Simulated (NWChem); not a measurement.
# C3H4O (cyclopropanone): PBE/6-311+G(d,p)

What is the vertical ionisation energy of C3H4O (cyclopropanone) at PBE/6-311+G**? 

The calculation is run with NWChem 7.3.0.

1 further run of the same task is left out (set aside as unsound or not needed).

**What was measured.**

From NIST CCCBDB, for the gas: dipole moment 2.67 D.

The runs below are set against these values where they give the same quantity.

### 1 The molecule

C3H4O: 8 atoms, total charge 0, spin state singlet. As SMILES, `O=C1CC1`. Geometry: relaxed at PBE0-D4/def2-TZVP.

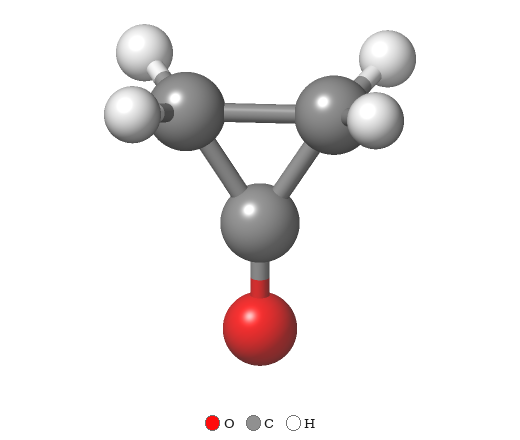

Viewed from a chosen angle; oxygen red, carbon grey, hydrogen white.

### 2 Energy and forces at PBE/6-311+G(d,p)

geom.xyz reads:

```xyz
8
C3H4O gradient
O     -1.866360     0.508710     0.864370
C     -0.817550     0.222830     0.378650
C      0.531030     0.648400     0.010540
C      0.011210    -0.796200    -0.261680
H      0.656030     1.307070    -0.842670
H      1.269970     0.777560     0.794590
H     -0.199200    -1.069440    -1.290510
H      0.414850    -1.598930     0.346710
```

geom.nw reads:

```
start geom
title "C3H4O gradient"
memory 2200 mb
charge 0
geometry units angstrom noautosym nocenter noautoz
load geom.xyz
end
basis spherical bse
* library 6-311+G**
end
dft
xc xpbe96 cpbe96
grid fine
convergence energy 1e-08
iterations 100
mulliken
end
task dft gradient
```

Launch:

```
$ nwchem geom.nw > geom.out
```

The program printed:

```text
[...]
          Wavefunction type:  closed shell.
          No. of atoms     :     8
          No. of electrons :    30
[...]
          Charge           :     0
          Spin multiplicity:     1
[...]
          AO basis - number of functions:   112
[...]
              XC Information
              --------------
          PerdewBurkeErnzerhof Exchange Functional  1.000
            Perdew 1991 LDA Correlation Functional  1.000 local
           PerdewBurkeErnz. Correlation Functional  1.000 non-local
[...]
 d= 0,ls=0.0,diis     1   -191.5989254195 -3.01D+02  2.37D-02  1.11D+00     2.1
[...]
 d= 0,ls=0.0,diis    10   -191.7083262774 -7.83D-09  1.01D-06  1.32D-08    17.2
         Total DFT energy =     -191.708326277363
      One electron energy =     -475.618236117644
           Coulomb energy =      200.709999887282
    Exchange-Corr. energy =      -26.122813293593
 Nuclear repulsion energy =      109.322723246592
[...]
      Total Density - Mulliken Population Analysis
     ---------------------------------------------
    Atom       Charge   Shell Charges
 -----------   ------   -------------------------------------------------------
    1 O    8     8.25   1.08  0.91  0.96  1.02  1.99  0.89  1.32  0.06  0.00  0.02
    2 C    6     5.96   1.10  0.88  0.64  0.78  1.40  0.40  0.37  0.08  0.13  0.17
    3 C    6     6.27   1.10  0.88  0.66  0.74  1.54  0.51  0.81 -0.06  0.04  0.05
    4 C    6     6.27   1.10  0.88  0.66  0.74  1.54  0.51  0.81 -0.06  0.04  0.05
    5 H    1     0.81   0.27  0.46  0.05  0.03
    6 H    1     0.81   0.27  0.46  0.05  0.03
    7 H    1     0.81   0.27  0.46  0.05  0.03
    8 H    1     0.81   0.27  0.46  0.05  0.03
[...]
  wavefunction    = closed shell
                         DFT ENERGY GRADIENTS
    atom               coordinates                        gradient
                 x          y          z           x          y          z
   1 O      -3.526909   0.961323   1.633422    0.025094  -0.006839  -0.011622
   2 C      -1.544945   0.421088   0.715545   -0.012531   0.003414   0.005804
   3 C       1.003501   1.225298   0.019918   -0.004608  -0.004151   0.000380
   4 C       0.021184  -1.504600  -0.494503   -0.001061   0.005694   0.002236
   5 H       1.239717   2.470004  -1.592415   -0.001269  -0.003785   0.004284
   6 H       2.399895   1.469375   1.501557   -0.004299  -0.001172  -0.003796
   7 H      -0.376433  -2.020949  -2.438710    0.000852   0.002113   0.005400
   8 H       0.783953  -3.021540   0.655187   -0.002178   0.004724  -0.002687
[...]
```

Run time: 22 s. Hardware: 1 thread of Intel Xeon 6975P-C (Granite Rapids), shared host; peak memory 0.12 GiB.

### 3 The doublet cation: the energy at UPBE/6-311+G(d,p)

c3h4o.nw reads:

```
start c3h4o
title "C3H4O"
memory 2200 mb
charge 1

geometry units angstrom noautosym nocenter noautoz
   O     -1.866360     0.508710     0.864370
   C     -0.817550     0.222830     0.378650
   C      0.531030     0.648400     0.010540
   C      0.011210    -0.796200    -0.261680
   H      0.656030     1.307070    -0.842670
   H      1.269970     0.777560     0.794590
   H     -0.199200    -1.069440    -1.290510
   H      0.414850    -1.598930     0.346710
end

basis spherical bse
   O library 6-311+G**
   C library 6-311+G**
   H library 6-311+G**
end

dft
   xc xpbe96 cpbe96
   mult 2
   grid fine
   convergence energy 1e-08
   maxiter 100
   mulliken
   noprint "final vectors analysis"
end

task dft energy
```

Launch:

```
$ nwchem c3h4o.nw > c3h4o.out
```

The program printed:

```text
[...]
          Wavefunction type:  spin polarized.
          No. of atoms     :     8
          No. of electrons :    29
[...]
          Charge           :     1
          Spin multiplicity:     2
[...]
          AO basis - number of functions:   112
[...]
              XC Information
              --------------
          PerdewBurkeErnzerhof Exchange Functional  1.000
            Perdew 1991 LDA Correlation Functional  1.000 local
           PerdewBurkeErnz. Correlation Functional  1.000 non-local
[...]
 d= 0,ls=0.0,diis     1   -191.2117232884 -3.01D+02  1.05D-02  3.48D-01     2.8
[...]
 d= 0,ls=0.0,diis    13   -191.3671926795 -8.80D-10  1.17D-07  1.94D-10    32.3
[...]
         Total DFT energy =     -191.367192679527
      One electron energy =     -467.073853927020
           Coulomb energy =      192.148479225739
    Exchange-Corr. energy =      -25.764541224838
 Nuclear repulsion energy =      109.322723246592
[...]
      Total Density - Mulliken Population Analysis
     ---------------------------------------------
    Atom       Charge   Shell Charges
 -----------   ------   -------------------------------------------------------
    1 O    8     7.89   1.09  0.91  0.93  1.07  1.93  0.88  1.12  0.03 -0.08  0.02
    2 C    6     5.80   1.10  0.88  0.63  0.82  1.40  0.40  0.32 -0.02  0.12  0.15
    3 C    6     6.24   1.10  0.88  0.64  0.77  1.53  0.53  0.71 -0.01  0.02  0.05
    4 C    6     6.24   1.10  0.88  0.64  0.77  1.53  0.53  0.71 -0.01  0.02  0.05
    5 H    1     0.71   0.26  0.43 -0.00  0.03
    6 H    1     0.71   0.26  0.43 -0.00  0.03
    7 H    1     0.71   0.26  0.43 -0.00  0.03
    8 H    1     0.71   0.26  0.43 -0.00  0.03
[...]
      <S2> =      0.7528 (Exact =     0.7500)
[...]
```

It took 33 s on 1 thread of Intel Xeon 6975P-C (Granite Rapids), shared host; peak memory 0.12 GiB.

### 4 Results

Level: PBE/6-311+G**.

| quantity | value |
| --- | --- |
| singlet C3H4O: total energy | -191.70833 Eh |
| singlet C3H4O: dipole moment | 2.88 D |
| singlet C3H4O: HOMO energy | -5.55 eV |
| singlet C3H4O: LUMO energy | -2.14 eV |
| singlet C3H4O: HOMO–LUMO gap | 3.41 eV |
| singlet C3H4O: largest force on an atom | 1.465 eV/Å |
| doublet cation: total energy | -191.36719 Eh |
| doublet cation: ⟨S²⟩ | 0.753 |
| vertical ionisation energy (to the doublet cation) | 9.283 eV |

**Reading.** Removing an electron at fixed nuclei costs 9.28 eV (896 kJ/mol). The largest force (singlet C3H4O) is 1.46 eV/Å: the shape isn't a stationary point for this species at this level. The negative HOMO energy of the first species, 5.55 eV, lies 3.73 eV below that difference. Mulliken charges (singlet C3H4O) run from -0.27 on C3 to +0.19 on H5; in a basis this large or diffuse they mean little. At PBE/6-311+G**: Experiment gives 2.67 D for the dipole moment (NIST CCCBDB), so the computed value is 0.21 D (8 %) too high.
